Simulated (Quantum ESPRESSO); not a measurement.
# Collinear magnetic orders of FeGe with Quantum ESPRESSO, part 2 of 2

A self-consistent run ends on one state, which hangs on the start. Several orders of FeGe are started in Quantum ESPRESSO and their energies compared.

Quantum ESPRESSO 7.5; PBE; plane waves with GBRV 1.5 PBE potentials, no spin-orbit coupling.

So far, absolute magnetization (μB): step 2 (start 1: ferro +++) 5.20.

### 3. Run 2, typed as ferri ++−

The input, pw.in:

```
&CONTROL
  calculation = 'scf'
  prefix = 'pwscf'
  outdir = './tmp'
  pseudo_dir = './pseudo'
  disk_io = 'nowf'
/
&SYSTEM
  ibrav = 0
  celldm(1) = 8
  nat = 6
  ntyp = 3
  ecutwfc = 40
  ecutrho = 280
  nbnd = 58
  occupations = 'smearing'
  smearing = 'fd'
  degauss = 0.00734986
  nspin = 2
  starting_magnetization(1) = 0.175
  starting_magnetization(2) = -0.175
  starting_magnetization(3) = 0
/
&ELECTRONS
  conv_thr = 1.2d-08
  electron_maxstep = 150
  mixing_beta = 0.3
/
ATOMIC_SPECIES
Fe1    55.8450 fe_pbe_v1.5.uspp.F.UPF
Fe2    55.8450 fe_pbe_v1.5.uspp.F.UPF
Ge     72.6300 ge_pbe_v1.4.uspp.F.UPF
CELL_PARAMETERS alat
   1.1805124618065    0.0000000000000    0.0000000000000
  -0.5902562309033    1.0223537814049    0.0000000000000
   0.0000000000000    0.0000000000000    0.9722077182275
ATOMIC_POSITIONS crystal
Fe1     0.5000000000    0.0000000000    0.0000000000
Fe1     0.5000000000    0.5000000000    0.0000000000
Fe2     0.0000000000    0.5000000000    0.0000000000
Ge      0.0000000000    0.0000000000    0.0000000000
Ge      0.3333333300    0.6666666700    0.5000000000
Ge      0.6666666700    0.3333333300    0.5000000000
K_POINTS automatic
8 8 8 0 0 0
```

Started as:

```sh
OMP_NUM_THREADS=1 mpirun -n 4 pw.x -nk 4 -in pw.in > pw.out
```

The program printed:

```text
[banner, memory and clock lines left out]
Program PWSCF v.7.5 starts

     Message from routine setup:
     using ibrav=0 with symmetry is DISCOURAGED, use correct ibrav instead

     bravais-lattice index     =            0
     lattice parameter (alat)  =       8.0000  a.u.
     unit-cell volume          =     600.7597 (a.u.)^3
     number of atoms/cell      =            6
     number of atomic types    =            3
     number of electrons       =        90.00
     number of Kohn-Sham states=           58
     kinetic-energy cutoff     =      40.0000  Ry
     charge density cutoff     =     280.0000  Ry
     scf convergence threshold =      1.2E-08
     mixing beta               =       0.3000
     number of iterations used =            8  plain     mixing
     Exchange-correlation=  SLA  PW   PBX  PBC
                           (   1   4   3   4   0   0   0)

     celldm(1)=   8.000000  celldm(2)=   0.000000  celldm(3)=   0.000000
     celldm(4)=   0.000000  celldm(5)=   0.000000  celldm(6)=   0.000000

     crystal axes: (cart. coord. in units of alat)
               a(1) = (   1.180512   0.000000   0.000000 )
               a(2) = (  -0.590256   1.022354   0.000000 )
               a(3) = (   0.000000   0.000000   0.972208 )

     reciprocal axes: (cart. coord. in units 2 pi/alat)
               b(1) = (  0.847090  0.489067 -0.000000 )
               b(2) = (  0.000000  0.978135  0.000000 )
               b(3) = (  0.000000 -0.000000  1.028587 )

     PseudoPot. # 1 for Fe read from file:
     fe_pbe_v1.5.uspp.F.UPF
     Pseudo is Ultrasoft + core correction, Zval = 16.0

     PseudoPot. # 2 for Fe read from file:
     fe_pbe_v1.5.uspp.F.UPF
     Pseudo is Ultrasoft + core correction, Zval = 16.0

     PseudoPot. # 3 for Ge read from file:
     ge_pbe_v1.4.uspp.F.UPF
     Pseudo is Ultrasoft + core correction, Zval = 14.0

     atomic species   valence    mass     pseudopotential
     Fe1              16.00    55.84500     Fe( 1.00)
     Fe2              16.00    55.84500     Fe( 1.00)
     Ge               14.00    72.63000     Ge( 1.00)

     Starting magnetic structure
     atomic species   magnetization
     Fe1             0.175
     Fe2            -0.175
     Ge              0.000

      8 Sym. Ops., with inversion, found

   Cartesian axes

     site n.     atom                  positions (alat units)
         1        Fe1    tau(   1) = (   0.5902562   0.0000000   0.0000000  )
         2        Fe1    tau(   2) = (   0.2951281   0.5111769   0.0000000  )
         3        Fe2    tau(   3) = (  -0.2951281   0.5111769   0.0000000  )
         4        Ge     tau(   4) = (   0.0000000   0.0000000   0.0000000  )
         5        Ge     tau(   5) = (  -0.0000000   0.6815692   0.4861039  )
         6        Ge     tau(   6) = (   0.5902562   0.3407846   0.4861039  )

     number of k points=   105  Fermi-Dirac smearing, width (Ry)=  0.0073

     Number of k-points >= 100: set verbosity='high' to print them.

     Dense  grid:    47519 G-vectors     FFT dimensions: (  54,  54,  45)

     Smooth grid:    20533 G-vectors     FFT dimensions: (  40,  40,  32)

     Check: negative core charge=   -0.000030
     Generating pointlists ...
     new r_m :   0.2435 (alat units)  1.9478 (a.u.) for type    1
     new r_m :   0.2435 (alat units)  1.9478 (a.u.) for type    2
     new r_m :   0.2435 (alat units)  1.9478 (a.u.) for type    3

     Initial potential from superposition of free atoms

     starting charge      86.9974, renormalised to      90.0000
     Starting wfcs are   66 randomized atomic wfcs

     Self-consistent Calculation

     iteration #  1     ecut=    40.00 Ry     beta= 0.30
     Davidson diagonalization with overlap
     ethr =  1.00E-02,  avg # of iterations =  3.3

     total energy              =   -1391.36536458 Ry
     estimated scf accuracy    <       3.98588822 Ry

     total magnetization       =     1.73 Bohr mag/cell
     absolute magnetization    =     4.98 Bohr mag/cell

     iteration #  2     ecut=    40.00 Ry     beta= 0.30
     Davidson diagonalization with overlap
     ethr =  4.43E-03,  avg # of iterations =  2.0

     total energy              =   -1391.40652097 Ry
     estimated scf accuracy    <       4.96970921 Ry

     total magnetization       =     1.79 Bohr mag/cell
     absolute magnetization    =     5.84 Bohr mag/cell

     [... further iterations left out ...]

     iteration # 24     ecut=    40.00 Ry     beta= 0.30
     Davidson diagonalization with overlap
     ethr =  2.39E-11,  avg # of iterations =  4.0

     total energy              =   -1392.01335069 Ry
     estimated scf accuracy    <       0.00000001 Ry

     total magnetization       =     1.03 Bohr mag/cell
     absolute magnetization    =     4.54 Bohr mag/cell

     iteration # 25     ecut=    40.00 Ry     beta= 0.30
     Davidson diagonalization with overlap
     ethr =  1.54E-11,  avg # of iterations =  3.9

     Magnetic moment per site  (integrated on atomic sphere of radius R)
     atom   1 (R=0.243)  charge= 14.5718  magn=  1.3213
     atom   2 (R=0.243)  charge= 14.5718  magn=  1.3213
     atom   3 (R=0.243)  charge= 14.5718  magn= -1.5136
     atom   4 (R=0.243)  charge= 11.8874  magn= -0.0173
     atom   5 (R=0.243)  charge= 11.9042  magn= -0.0139
     atom   6 (R=0.243)  charge= 11.9042  magn= -0.0139

     End of self-consistent calculation

     Number of k-points >= 100: set verbosity='high' to print the bands.

     the Fermi energy is    13.9695 ev

!    total energy              =   -1392.01335098 Ry
     estimated scf accuracy    <          5.0E-09 Ry
     smearing contrib. (-TS)   =      -0.01670565 Ry
     internal energy E=F+TS    =   -1391.99664533 Ry

     The total energy is F=E-TS. E is the sum of the following terms:
     one-electron contribution =    -813.34931590 Ry
     hartree contribution      =     475.32401549 Ry
     xc contribution           =    -262.69926051 Ry
     ewald contribution        =    -791.27208442 Ry

     total magnetization       =     1.04 Bohr mag/cell
     absolute magnetization    =     4.54 Bohr mag/cell

     convergence has been achieved in  25 iterations
```

Elapsed: 4.9 min, on 4 MPI ranks of Arm Neoverse V2, shared host; peak memory 0.97 GiB.

Spin moment in the atom's sphere by atom:

| atom | spin moment in the atom's sphere (μB) |
| --- | --- |
| Fe1 | 1.32 |
| Fe2 | 1.32 |
| Fe3 | -1.51 |
| Ge4 | -0.02 |
| Ge5 | -0.01 |
| Ge6 | -0.01 |

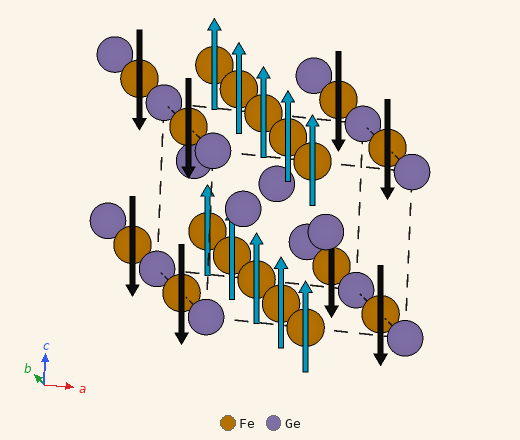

Spin moment in the atom's sphere as arrows, the longest 1.51 μB. Up and down stand for the sign. Arrows give size and sign along the axis of quantisation, drawn up and down the page. The two directions have two colours. 1×2×1 cells are drawn. Some periodic images of atoms are drawn too.

Read from the output:

```yaml
smearing_term_ts: 0.2273 eV
magnetization: 1.036 μB
absolute_magnetization: 4.545 μB
final_state: ferrimagnetic
```

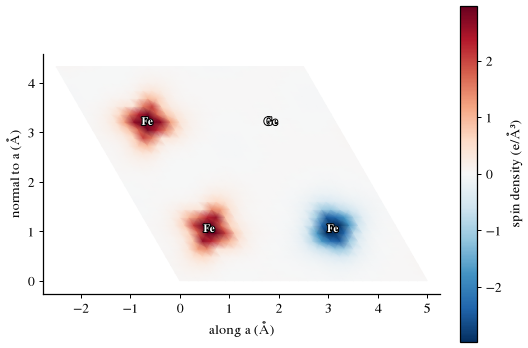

Spin density in the ab plane at fractional z = 0.000, with atoms of Fe and Ge within 0.2 Å of it. The map starts off the cell's origin, so that atoms lie inside it.

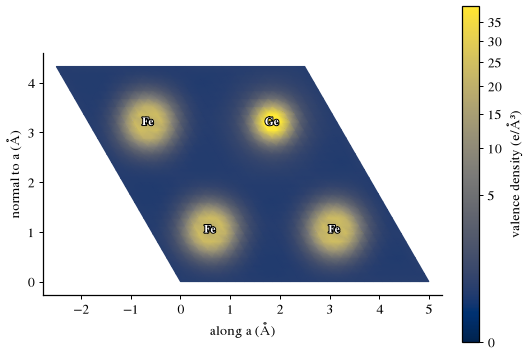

Valence density in the ab plane at fractional z = 0.000, with atoms of Fe and Ge within 0.2 Å of it. It is the smooth field of the valence electrons, not physical close to the nuclei. The map starts off the cell's origin, so that atoms lie inside it. The colour scale is stretched toward low values.

### 4. Run 3, typed as no spin polarisation

The input, pw.in:

```
&CONTROL
  calculation = 'scf'
  prefix = 'pwscf'
  outdir = './tmp'
  pseudo_dir = './pseudo'
  disk_io = 'nowf'
/
&SYSTEM
  ibrav = 0
  celldm(1) = 8
  nat = 6
  ntyp = 2
  ecutwfc = 40
  ecutrho = 280
  nbnd = 57
  occupations = 'smearing'
  smearing = 'fd'
  degauss = 0.00734986
/
&ELECTRONS
  conv_thr = 1.2d-08
  electron_maxstep = 150
  mixing_beta = 0.3
/
ATOMIC_SPECIES
Fe     55.8450 fe_pbe_v1.5.uspp.F.UPF
Ge     72.6300 ge_pbe_v1.4.uspp.F.UPF
CELL_PARAMETERS alat
   1.1805124618065    0.0000000000000    0.0000000000000
  -0.5902562309033    1.0223537814049    0.0000000000000
   0.0000000000000    0.0000000000000    0.9722077182275
ATOMIC_POSITIONS crystal
Fe      0.5000000000    0.0000000000    0.0000000000
Fe      0.5000000000    0.5000000000    0.0000000000
Fe      0.0000000000    0.5000000000    0.0000000000
Ge      0.0000000000    0.0000000000    0.0000000000
Ge      0.3333333300    0.6666666700    0.5000000000
Ge      0.6666666700    0.3333333300    0.5000000000
K_POINTS automatic
8 8 8 0 0 0
```

The program printed:

```text
     [... lines left out ...]
Program PWSCF v.7.5 starts
     [... lines left out ...]
     number of atoms/cell      =            6
     [... lines left out ...]
     number of electrons       =        90.00
     number of Kohn-Sham states=           57
     kinetic-energy cutoff     =      40.0000  Ry
     charge density cutoff     =     280.0000  Ry
     scf convergence threshold =      1.2E-08
     [... lines left out ...]
     24 Sym. Ops., with inversion, found
     [... lines left out ...]
     number of k points=    50  Fermi-Dirac smearing, width (Ry)=  0.0073
     [... lines left out ...]
     iteration # 12     ecut=    40.00 Ry     beta= 0.30
     [... lines left out ...]
     the Fermi energy is    13.8576 ev
!    total energy              =   -1391.99318189 Ry
     estimated scf accuracy    <          6.0E-09 Ry
     smearing contrib. (-TS)   =      -0.02873138 Ry
     [... lines left out ...]
     convergence has been achieved in  12 iterations
```

Run time: 35 s. Hardware: 4 MPI ranks; peak memory 0.52 GiB.

Read from the output:

- smearing term TS: 0.3909 eV
- final state: non-magnetic (no spin polarisation)

### 5. Ranking

An order is kept where moments of 0.15 μB or more survive with the typed signs; meshes match where a doubled cell samples the same k points as the first cell.

Ferrimagnetic means that a moment over 0.15 μB on a transition or rare-earth metal, induced ones included, opposes the net moment. Orders:

| start | final state | typed order kept | energy over the lowest (meV a seeded atom) | largest site moment (μB) | net moment (μB a cell of the first run) | mesh matched | CPU time (s) |
| --- | --- | --- | --- | --- | --- | --- | --- |
| ferro +++ | ferromagnetic | yes | 0 | 1.578 | 4.41 | yes | 356.7 |
| ferri ++- | ferrimagnetic | yes | 131.5 | 1.514 | 1.036 | yes | 1169 |
| no spin polarisation | non-magnetic | - | 222.9 | 0 | 0 | yes | 140.9 |

### 6. What came out

```
lowest state found      : ferromagnetic (from ferro +++)
largest site moment     : 1.58 μB
next state with moments : ferrimagnetic, 131 meV a seeded atom higher
state without moments   : 223 meV a seeded atom higher
```

In words: Only these 3 starts were compared; other wavevectors, canted and longer-period orders were not. Energies are free energies at an electronic temperature of 1160 K, which lowers moments and differences where the moments are itinerant.

[Logs and program files are shortened in this print: banners, set-up blocks, solver, clock and traceback lines can be left out without a mark of their own.]

[Logs are printed without paths, hosts, clocks, repeated set-up lines and the standing remarks that a program may print on its own settings, such as how far it seeks lower states.]

[Hosts, paths, dates, database ids (printed as entryN), source tags and the programs' standing remarks are cut or masked in the printed files.]

[Where a cell is said to come from a database of computed structures, the database is the Materials Project.]
